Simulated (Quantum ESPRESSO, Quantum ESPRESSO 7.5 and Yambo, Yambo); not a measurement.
## Diamond (Fd-3m, 2 atoms a cell): a self-consistent loop beyond G0W0, cycle by cycle

How far does self-consistency move the gap of Diamond (Fd-3m, 2 atoms a cell)?

Main program and level: Quantum ESPRESSO 7.5 and Yambo 5.3.0; PBE and many-body steps on it, plane waves.

**What was measured.**

- Gap 5.47 eV: experimental band gap used as input; bulk crystal (quoted in “Enhanced Electron Emission Performance and Air‐Surface Stability in ScO‐Terminated Diamond for Thermionic Energy Converters”, 2024, pmc:11600692).

- Gap 5.5 eV: band gap, experimental literature value; bulk crystal (quoted in “Fermi level pinning by defects can explain the large reported carbon 1s binding energy variations in diamond”, 2019, arxiv:1902.02958).

**1. Starting point**

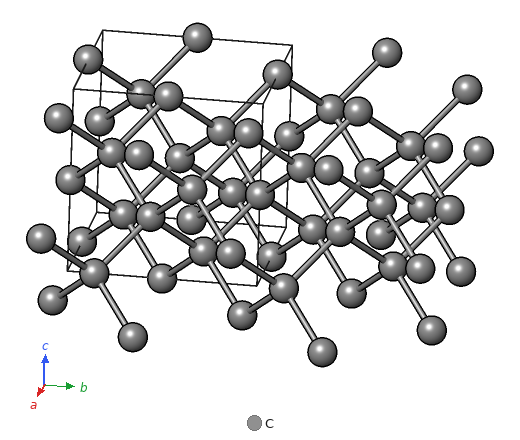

The cell as given, slightly off an axis (carbon grey). 2×2×1 cells are drawn. This picture shows the conventional cell, with its axes. Some periodic images of atoms are drawn too.

The cell and positions come from the Crystallography Open Database and are kept as given unless a step says otherwise.

**2. Empty states on the mesh, 6×6×6 mesh, 29 bands**

This step: Quantum ESPRESSO 7.5; DFT, PBE, plane waves, norm-conserving pseudopotentials.

The sums over transitions need many empty states on a uniform mesh; this step solves for them.

The input, pw.in:

```
&control
  calculation = 'nscf'
  prefix = 'x'
  outdir = 'o'
  pseudo_dir = 'pseudo'
/
&system
  ibrav = 0
  nat = 2
  ntyp = 1
  ecutwfc = 74.0
  nbnd = 29
  force_symmorphic = .true.
/
&electrons
  conv_thr = 1e-9
  electron_maxstep = 80
  diago_full_acc = .true.
  diago_thr_init = 5e-6
/
ATOMIC_SPECIES
  C 12.011 C.upf
CELL_PARAMETERS angstrom
  -0.0000000000 1.7833700000 1.7833700000
  1.7833700000 -0.0000000000 1.7833700000
  1.7833700000 1.7833700000 0.0000000000
ATOMIC_POSITIONS crystal
  C 0.0000000000 0.0000000000 0.0000000000
  C 0.2500000000 0.2500000000 0.2500000000
K_POINTS automatic
  6 6 6 0 0 0
```

Launch:

```bash
> OMP_NUM_THREADS=1 mpirun -n 4 pw.x -nk 4 -in pw.in > pw.out
```

The log of the run:

```text
Program PWSCF v.7.5 starts

     This program is part of the open-source Quantum ESPRESSO suite
     for quantum simulation of materials; please cite
         "P. Giannozzi et al., J. Phys.:Condens. Matter 21 395502 (2009);
         "P. Giannozzi et al., J. Phys.:Condens. Matter 29 465901 (2017);
         "P. Giannozzi et al., J. Chem. Phys. 152 154105 (2020);
     in publications or presentations arising from this work. More details at

     Atomic positions and unit cell read from directory:
     o/x.save/

     Message from routine setup:
[...]
k = 0.2357 0.2357-0.2357 (   823 PWs)   bands (ev):

[...]
34.3199  36.7661  36.7661  38.6444  52.6120  52.6120  57.2882  57.6784
    57.6784  63.1509  71.6978  71.6978  77.7402  81.1449  81.1449  88.2087
    88.2087  90.9546  91.2942  91.2991  91.2991

          k =-0.3536-0.3536 0.3536 (   832 PWs)   bands (ev):

     [... further k-points ...]

     highest occupied, lowest unoccupied level (ev):    13.3585   17.5657

     XML data file, pseudopotentials, collected wavefunctions

=------------------------------------------------------------------------------=
   JOB DONE.
=------------------------------------------------------------------------------=
```

Wall time 1.2 s (4 MPI ranks of Arm Neoverse V1, shared host); peak memory 0.05 GiB; 4.6 s of CPU time.

Numbers from this step:

```yaml
gap: 4.207 eV
k_of_the_valence_top: 0, 0, 0
k_of_the_conduction_bottom: 0, 0.3333, 0.3333
least_direct_gap: 5.626 eV
k_points_computed: 16
lowest_point_of_the_top_converged_band_above_the_valence_top: 77.6833 eV
```

On this mesh the gap is 4.207 eV.

The density comes from a self-consistent run that is not shown.

**3. Conversion and set-up**

This step: Yambo 5.3.0; conversion and set-up on PBE, plane waves, norm-conserving pseudopotentials.

The states are converted to the many-body program's format and the q mesh is built.

Launch:

```bash
> (cd o/x.save; p2y > p2y.log; mv SAVE ../..); yambo > setup.log
```

The log of the run:

```text
 Yambo, version 5.3.0

 [02] CORE Variables Setup
 =========================

  [02.01] Unit cells
  ==================

  Cell kind             :  FCC
  Atoms in the cell     :  C
  number of C  atoms    :  2

  List of atomic masses
  Mass of C     :  12.01100

  List of atomic coordinates    : [cc]
  C1       :  0.000000  0.000000  0.000000  order 1
  C2       :  1.685040  1.685040  1.685040  order 2

  Alat factors          :  3.370081  3.370081  3.370081 [a.u.]
  Direct lattice volume :  76.55102 [a.u.]
  Direct lattice vectors:  A[ 1 ]  A[ 2 ]  A[ 3 ]
[...]
Q [ 1]         [rlu]:  0.000000  0.000000  0.000000
 Q [ 2]         [rlu]:  0.39018E-17  0.39018E-17  0.16667
 Q [ 3]         [rlu]:  0.78036E-17  0.78036E-17  0.33333
[...]
Q [ 8]         [rlu]:  0.84430E-16  0.16667     -0.33333
 Q [ 9]         [rlu]: -0.37578E-16  0.16667     -0.16667
 Q [10]         [rlu]:  0.17390E-18  0.33333      0.33333
     [... 4 further rows ...]
 Q [15]         [rlu]:  0.166667  0.333333 -0.333333
 Q [16]         [rlu]:  0.166667 -0.500000 -0.333333

  [03.01] X indexes
  =================

   [03.01.01] Sigma indexes
   ========================

 [06] Game Over & Game summary
```

**4. G0W0**

Now the one-shot GW correction: screening in the RPA, then the self-energy of the levels asked for.

This step: G0W0 on PBE, plane waves, norm-conserving pseudopotentials.

The input, gw1.in:

```
HF_and_locXC
gw0
dyson
ppa
em1d
rim_cut
RandQpts= 1000000
RandGvec= 1 RL
EXXRLvcs= 74 Ry
VXCRLvcs= 296 Ry
Chimod= "HARTREE"
% BndsRnXp
 1 | 29 |
%
NGsBlkXp= 9.5 Ry
% LongDrXp
 1 | 1 | 1 |
%
% GbndRnge
 1 | 29 |
%
DysSolver= "n"
ExtendOut
PPAPntXp= 27.21138 eV
% QPkrange
 1 | 16 | 2 | 8 |
%
```

Launch:

```bash
> OMP_NUM_THREADS=1 mpirun -n 4 yambo -F gw1.in -J gw1 -C gw1 > gw1.log
```

The log of the run:

```text
 Yambo, version 5.3.0

 [02] CORE Variables Setup
 =========================

  [... cell, symmetries and grids as in the set-up ...]

  [02.05] Energies & Occupations
  ==============================

  [X] === General ===
  [X] Electronic Temperature                        :  0.000000  0.000000 [eV K]
  [X] Bosonic    Temperature                        :  0.000000  0.000000 [eV K]
  [X] Finite Temperature mode                       : no
  [X] El. density                                   :  0.70524E+24 [cm-3]
  [X] Fermi Level                                   :  13.35851 [eV]

  [X] === Gaps and Widths ===
  [X] Conduction Band Min                           :  4.207157 [eV]
  [X] Valence Band Max                              :  0.000000 [eV]
  [X] Filled Bands                                  :   4
  [X] Empty Bands                                   :   5  29
  [X] Direct Gap                                    :  5.625541 [eV]
  [X] Direct Gap localized at k                     :  1
  [X] Indirect Gap                                  :  4.207157 [eV]
  [X] Indirect Gap between kpts                     :   1  10
  [X] Last valence band width                       :  7.820920 [eV]
  [X] 1st conduction band width                     :  4.646056 [eV]

 [03] Transferred momenta grid and indexing
 ==========================================

 IBZ Q-points                                      :  16
 BZ  Q-points                                      :  216

 K/Q-points units:
 rlu = crystal or reduced units; cc = cartesian coordinates; iku = interal k-units

 Q [ 1]         [rlu]:  0.000000  0.000000  0.000000
 Q [ 2]         [rlu]:  0.39018E-17  0.39018E-17  0.16667
 Q [ 3]         [rlu]:  0.78036E-17  0.78036E-17  0.33333
 Q [ 4]         [rlu]:  0.84430E-16  0.84430E-16 -0.50000
 Q [ 5]         [rlu]:  0.86948E-19  0.16667      0.16667
 Q [ 6]         [rlu]:  0.39018E-17  0.16667      0.33333
 Q [ 7]         [rlu]: -0.95144E-16  0.16667      0.50000
 Q [ 8]         [rlu]:  0.84430E-16  0.16667     -0.33333
 Q [ 9]         [rlu]: -0.37578E-16  0.16667     -0.16667
 Q [10]         [rlu]:  0.17390E-18  0.33333      0.33333
     [... 4 further rows ...]
 Q [15]         [rlu]:  0.166667  0.333333 -0.333333
 Q [16]         [rlu]:  0.166667 -0.500000 -0.333333

 [04] Coloumb potential Random Integration (RIM)
 ===============================================

  [04.01] RIM initialization
  ==========================

  * Diagonal components only detected *

  8 x (sBL volume)        :  0.120012 [a.u.]
  sBZ random points       :  1000000
  Points outside the sBZ  :   7968281
  RL volume               :  3.240325 [a.u.]
  Integrated volume       :  3.253224 [a.u.]

  [04.02] RIM integrals
  =====================

  Gamma point sphere radius             :  0.089473 [a.u.]
  Points outside the sphere             :   800476
  [Int_sBZ(q=0) 1/q^2]*(Vol_sBZ)^(-1/3) =:  7.776341
                                 should be <:  7.795600

  Summary of Coulomb integrals for non-metallic bands |Q|[au] RIM/Bare

  Q [1] 0.100000E-4 0.997530 * Q [2] 0.269103 1.067779
  Q [5] 0.310734 1.066842 * Q [9] 0.439444 1.030576
  Q [6] 0.515293 1.022482 * Q [3] 0.538206 1.020007
  Q [10] 0.621467 1.016898 * Q [8] 0.677228 1.015050
  Q [14] 0.694822 1.013869 * Q [7] 0.761139 1.011980
  Q [11] 0.807310 1.011262 * Q [4] 0.807310 1.011769
  Q [12] 0.878888 1.010572 * Q [15] 0.919163 1.010060
  Q [13] 0.932201 1.009835 * Q [16] 0.982626 1.009137

 [05] Dipoles
 ============

  [05.01] Setup: observables and procedures
  =========================================

 [06] Dynamic Dielectric Matrix (PPA)
 ====================================

 [WR./gw1//ndb.pp]---------------------------------------------------------------
  Brillouin Zone Q/K grids (IBZ/BZ)                :   16  216   16  216
  RL vectors                                       :  1211 [WF]
  Coulomb cutoff potential                         : none
  Electronic Temperature                           :  0.000000 [K]
[...]
X band range                                     :   1  29
  X e/h energy range                               : -1.000000 -1.000000 [eV]
  X Time ordering                                  : R
  X Hxc Kernel                                     : HARTREE
  X Drude frequency                                :  0.000000  0.000000
  X poles                                          :  100.0000 [o/o]
  RL vectors in the sum                            :  1211
  [r,Vnl] included                                 : yes
  Field direction                                  :  0.577350E-5  0.577350E-5  0.577350E-5
  BZ energy Double Grid                            : no
  BZ energy DbGd points                            : 0
  BZ Q point size factor                           : -1.000000
  X Optical Averaged directions                    : none

 [07] Local Exchange-Correlation + Non-Local Fock
 ================================================

 [VXC] Plane waves :   6615
 [EXS] Plane waves :   893

 QP @ state[ 1 ] K range:   1  16
 QP @ state[ 1 ] b range:   2   8

 [xc] Functional : Perdew, Burke & Ernzerhof(X)+Perdew, Burke & Ernzerhof(C)
 [xc] LIBXC used to calculate xc functional
  PP Number of Atomic Species                      :  1
  NLCC RL compoments                               :   6615
  PP Number of Atomic Species                      :  1
  NLCC RL compoments                               :   6615

 [xc] E_xc :  -3.558879 [Ha]
      E_xc :  -7.117758 [Ry]

  Local XC kind (lXC) : Perdew, Burke & Ernzerhof(X)+Perdew, Burke & Ernzerhof(C)
  Non-Local XC kind (nlXC) : Hartree-Fock

  Corrections @ K [1] :  [eV]
 <2|nlXC|2> = -19.24101  0.12369E-16 <2|lXC|2> = -16.96357 -0.37763E-15
 <3|nlXC|3> = -19.24095  0.35848E-16 <3|lXC|3> = -16.96357  0.000000
 <4|nlXC|4> = -19.24095 -0.43517E-17 <4|lXC|4> = -16.96356 -0.18882E-15
 <5|nlXC|5> = -9.555714 -0.15426E-17 <5|lXC|5> = -15.64322 -0.18882E-15
 <6|nlXC|6> = -9.555516  0.24268E-17 <6|lXC|6> = -15.64322 -0.94408E-16
 <7|nlXC|7> = -9.555483 -0.24722E-17 <7|lXC|7> = -15.64321 -0.18882E-15
[...]
Corrections @ K [2] :  [eV]
[...]
Corrections @ K [3] :  [eV]
[...]
Corrections @ K [4] :  [eV]
[...]
Corrections @ K [5] :  [eV]
[...]
[... 10 further k-points ...]
  Corrections @ K [16] :  [eV]
[...]
<6|nlXC|6> = -7.788326  0.32784E-17 <6|lXC|6> = -14.30954  0.94408E-16
 <7|nlXC|7> = -7.173711 -0.30570E-17 <7|lXC|7> = -16.35335  0.17702E-16
 <8|nlXC|8> = -7.173698 -0.24632E-17 <8|lXC|8> = -16.35335 -0.30683E-15

  [07.01] Hartree-Fock occupations report
  =======================================

  [Hartree-Fock] === General ===
  [Hartree-Fock] Electronic Temperature             :  0.000000  0.000000 [eV K]
  [Hartree-Fock] Bosonic    Temperature             :  0.000000  0.000000 [eV K]
  [Hartree-Fock] Finite Temperature mode            : no
  [Hartree-Fock] El. density                        :  0.70524E+24 [cm-3]
  [Hartree-Fock] Fermi Level                        :  13.35851 [eV]

  [Hartree-Fock] === Gaps and Widths ===
  [Hartree-Fock] Conduction Band Min                :  9.634548 [eV]
  [Hartree-Fock] Valence Band Max                   : -2.277391 [eV]
  [Hartree-Fock] Filled Bands                       :   4
  [Hartree-Fock] Empty Bands                        :   5  29
  [Hartree-Fock] Direct Gap                         :  13.99044 [eV]
  [Hartree-Fock] Direct Gap localized at k          :  1
  [Hartree-Fock] Indirect Gap                       :  11.91194 [eV]
  [Hartree-Fock] Indirect Gap between kpts          :   1  10
  [Hartree-Fock] Last valence band width            :  10.61885 [eV]
  [Hartree-Fock] 1st conduction band width          :  5.885735 [eV]

 [08] Dyson equation: Newton solver
 ==================================

  [08.01] G0W0 (W PPA)
  ====================

  [  GW  ] Bands range     :   1  29
  [GW/PPA] G damping       :  0.100000 [eV]

  QP @ state[ 1 ] K range:   1  16
  QP @ state[ 1 ] b range:   2   8

   Sc/G bands                                       :   1  29
   Sc/G damping                                     :  0.100000 ev
   Sc bands terminator                              : no
   Sx RL components                                 :   893

   QP @ state[ 1 ] K range                          :   1  16
   QP @ state[ 1 ] b range                          :   2   8
   GF energies kind                                 : Perdew, Burke & Ernzerhof(X)+Perdew, Burke & Ernzerhof(C)
   GF WF`s kind                                     : Perdew, Burke & Ernzerhof(X)+Perdew, Burke & Ernzerhof(C)
   Xs energies kind                                 : Perdew, Burke & Ernzerhof(X)+Perdew, Burke & Ernzerhof(C)
   Xs WF`s kind                                     : Perdew, Burke & Ernzerhof(X)+Perdew, Burke & Ernzerhof(C)

 [11] Game Over & Game summary
```

This step gave:

* G0W0 gap on the mesh: 5.455 eV
* starting gap on the mesh: 4.207 eV
* k of the valence top: 0, 0, 0
* k of the conduction bottom: 0, 0.3333, 0.3333
* least direct G0W0 gap on the computed points: 7.368 eV
* Z at the valence top: 0.8331
* Z at the conduction bottom: 0.842

The gap on the mesh goes from 4.21 eV to 5.46 eV, a correction of +1.25 eV.

**5. evGW0, cycle 1**

This step: evGW0 on PBE, plane waves, norm-conserving pseudopotentials.

gw2.in, as its differences from gw1.in of step 4:

```diff
@@ -27 +27,2 @@
 %
+GfnQPdb= "E < ./gw1/ndb.QP"
```

Launch:

```bash
> OMP_NUM_THREADS=1 mpirun -n 4 yambo -F gw2.in -J gw2,gw1_W -C gw2 > gw2.log
```

The log of the run:

```text
 Yambo, version 5.3.0

 [02] CORE Variables Setup
 =========================

  [... cell, symmetries and grids as in the set-up ...]

  [02.05] Energies & Occupations
  ==============================

  [X] === General ===
  [X] Electronic Temperature                        :  0.000000  0.000000 [eV K]
  [X] Bosonic    Temperature                        :  0.000000  0.000000 [eV K]
  [X] Finite Temperature mode                       : no
  [X] El. density                                   :  0.70524E+24 [cm-3]
  [X] Fermi Level                                   :  13.35851 [eV]

  [X] === Gaps and Widths ===
  [X] Conduction Band Min                           :  4.207157 [eV]
  [X] Valence Band Max                              :  0.000000 [eV]
  [X] Filled Bands                                  :   4
  [X] Empty Bands                                   :   5  29
  [X] Direct Gap                                    :  5.625541 [eV]
  [X] Direct Gap localized at k                     :  1
  [X] Indirect Gap                                  :  4.207157 [eV]
  [X] Indirect Gap between kpts                     :   1  10
  [X] Last valence band width                       :  7.820920 [eV]
  [X] 1st conduction band width                     :  4.646056 [eV]

 [03] Transferred momenta grid and indexing
 ==========================================

 IBZ Q-points                                      :  16
 BZ  Q-points                                      :  216

 K/Q-points units:
 rlu = crystal or reduced units; cc = cartesian coordinates; iku = interal k-units

 Q [ 1]         [rlu]:  0.000000  0.000000  0.000000
 Q [ 2]         [rlu]:  0.39018E-17  0.39018E-17  0.16667
 Q [ 3]         [rlu]:  0.78036E-17  0.78036E-17  0.33333
[...]
[G+QP] Empty Bands                                :   5  29
  [G+QP] Direct Gap                                 :  7.368145 [eV]
  [G+QP] Direct Gap localized at k                  :  1
  [G+QP] Indirect Gap                               :  5.455245 [eV]
  [G+QP] Indirect Gap between kpts                  :   1  10
  [G+QP] Last valence band width                    :  8.408708 [eV]
  [G+QP] 1st conduction band width                  :  4.939682 [eV]

  [coarse-grid] Minimum Bare Gap        [ev]:  4.207157
  [coarse-grid] Minimum Gap Correction  [ev]:  1.248088

  Eqp @ K [ 1]
   -23.2057    -0.104810E-3   0.00000    -0.848186E-4   7.36806      7.36811      7.36815      14.7782
  Eqp @ K [ 2]
  -22.37859  -4.09194  -1.08576  -1.08582   8.78813   8.78785   9.08263  15.52977
  Eqp @ K [ 3]
  -19.95211 -10.13465  -2.50785  -2.50786  10.29288  10.29364  10.04138  17.15482
[...]
Eqp @ K [ 8]
  -18.14867 -11.39364  -6.18400  -3.21105   9.69180  11.58054  12.74699  16.82847
  Eqp @ K [ 9]
  -21.01648  -6.25966  -5.18952  -1.49035   9.56411  10.42229  11.13107  15.35151

 [07] Dipoles
 ============

  [07.01] Setup: observables and procedures
  =========================================

 [08] Dynamic Dielectric Matrix (PPA)
 ====================================

   Sc/G bands                                       :   1  29
   Sc/G damping                                     :  0.100000 ev
   Sc bands terminator                              : no
   Sx RL components                                 :   893

   QP @ state[ 1 ] K range                          :   1  16
   QP @ state[ 1 ] b range                          :   2   8
   GF energies kind                                 : Perdew, Burke & Ernzerhof(X)+Perdew, Burke & Ernzerhof(C)+ E < ./gw1/ndb.QP + @E Fit
   GF WF`s kind                                     : Perdew, Burke & Ernzerhof(X)+Perdew, Burke & Ernzerhof(C)
   Xs energies kind                                 : Perdew, Burke & Ernzerhof(X)+Perdew, Burke & Ernzerhof(C)
   Xs WF`s kind                                     : Perdew, Burke & Ernzerhof(X)+Perdew, Burke & Ernzerhof(C)

 [13] Game Over & Game summary
```

This step gave:

| Property | Result |
| --- | --- |
| quasiparticle gap on the mesh | 5.591 eV |
| gap of the density functional on the mesh | 4.207 eV |
| k of the valence top | 0, 0, 0 |
| k of the conduction bottom | 0, 0.3333, 0.3333 |
| least direct quasiparticle gap on the computed points | 7.553 eV |
| Z at the valence top | 0.8379 |
| Z at the conduction bottom | 0.8518 |

Against G0W0 in Yambo (6×6×6 mesh, 29 bands, screening to 129.3 eV, Godby-Needs plasmon pole), the gap moves by +0.135 eV.

The program's own table gives 5.776 eV, which is too large where the input levels are shifted: this version takes Σc at the unshifted level E₀, yet steps from the shifted one. The value above is the Newton step from E₀, E₀ + Z(Σc + Σx − Vxc), rebuilt from the printed columns.

(Continued in part 2 of 2.)

[Paths, hosts, dates, memory and timing lines, banners, echoed tables and standing remarks are left out of the program output.]

[Logs are printed without paths, hosts, clocks, repeated set-up lines and the standing remarks that a program may print on its own settings, such as how far it seeks lower states.]

[Runs of the session that timed out or met a known fault of the program may be left out.]

[Hosts, paths, dates, database ids (printed as entryN), source tags and the programs' standing remarks are cut or masked in the printed files.]
